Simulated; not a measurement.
# Which axis? Three views of CaP

CaP in the hexagonal space group P6̄2m, a = 7.488 Å and c = 5.564 Å. Cell and atoms were relaxed with LDA.

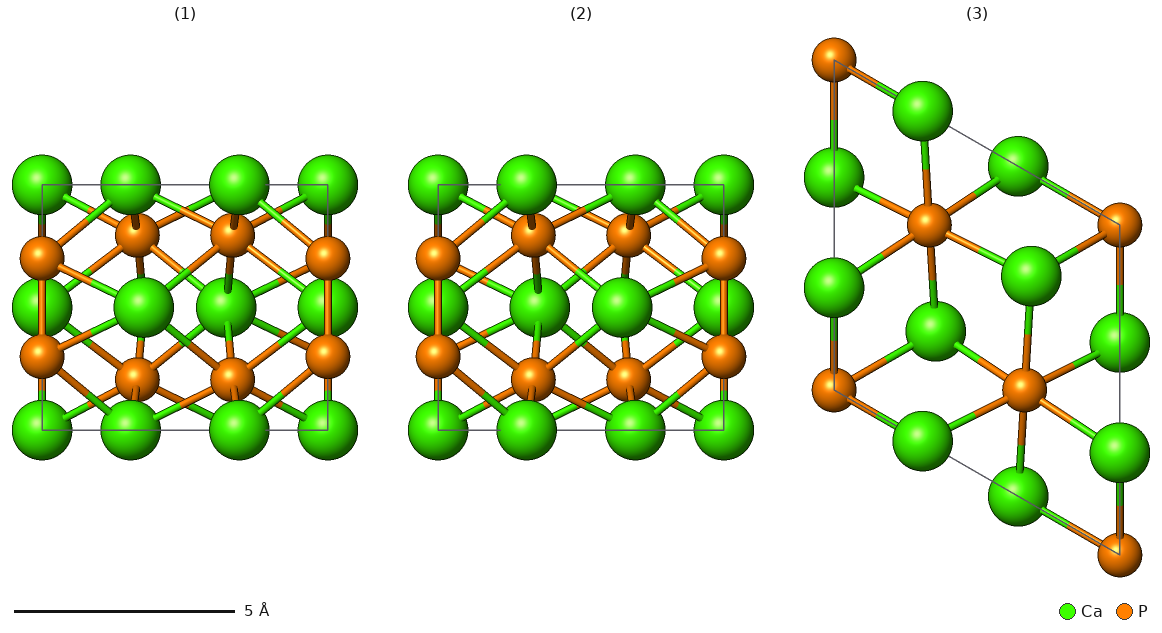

## Read from the plot

1. Which panel looks down c?

## Answers

1. Panel (3). Down c the outline of a hexagonal cell is a rhombus with angles of 60° and 120°, 7.49 Å on a side. The other two show rectangles of 6.48 by 5.56 Å, since a and b make an angle of 120° and so one of them is seen foreshortened.

Atoms that lie behind one another merge in such a view: the 27 balls drawn show at 20 places down a, 20 places down b and 16 places down c.

The run says nothing on whether this crystal structure is the stable one.

Run time: 64 s on 1 thread of Intel Xeon Platinum 8488C (Sapphire Rapids), shared host (cell relaxation, LDA, CaP, 12 atoms, k-mesh 4×4×5, cutoff 420 eV).
